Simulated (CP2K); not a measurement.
System: MnSe, space group Fm-3m (No. 225).

Starting cell:
```xyz
2
Lattice="3.8669 0.0000 0.0000 1.9334 3.3488 0.0000 1.9334 1.1163 3.1573" Properties=species:S:1:pos:R:3 pbc="T T T"
Se    3.8669    2.2325    1.5786
Mn    0.0000    0.0000    0.0000
```

Computed with CP2K 2026.2: DFT in Gaussian orbitals with a plane-wave density, collinear spins; energies at scaled volumes of the given cell, shape and fractions fixed, counted from the fit's minimum, third-order Birch-Murnaghan fit. Level: PBE, collinear spin.

- k mesh: 8×8×8
- occupations: Fermi–Dirac
- smearing width: 0.05 eV
- potentials: GTH PBE with UZH TZVP basis
- density cutoff: 6123 eV
- program settings: ngrids 5, basis sets Se TZVP-MOLOPT-PBE-GTH-q6, basis sets Mn TZVP-MOLOPT-PBE-GTH-q15, cutoff ry 450 Ry, rel cutoff ry 60 Ry

Predict the energy and pressure against volume. The volume takes the values 19.22, 19.62, 20.03, 20.44, 20.85, 21.26, 21.67 Å³/atom.

A third-order Birch–Murnaghan fit gives V0 = 20.25 Å³/atom, B0 = 51.8 GPa and B′ = 4.7. The energy is 9.55 meV/atom at volume 19.22 Å³/atom and 14.04 meV/atom at 21.67 Å³/atom; the lowest computed point is at volume 20.44 Å³/atom (0.32 meV/atom), and no other minimum shows. The pressure falls from 3.20 GPa at volume 19.22 Å³/atom to −3.02 GPa at 21.67 Å³/atom, and changes sign near 20.26 Å³/atom.

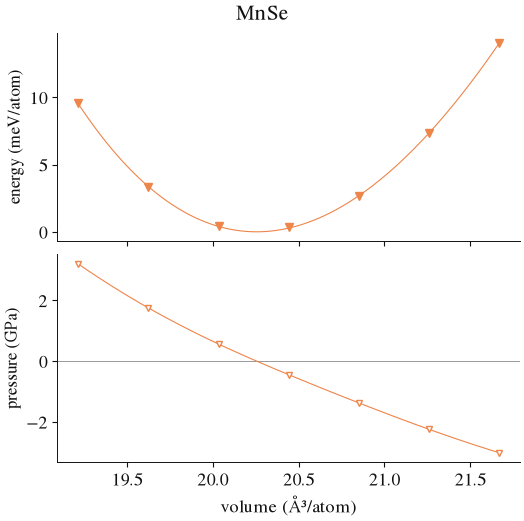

The PBE equation of state behind this (2 atoms in its input) took 22 min on one thread of AMD EPYC 9R14 (Zen 4). The host was shared with other jobs, which can slow a run.
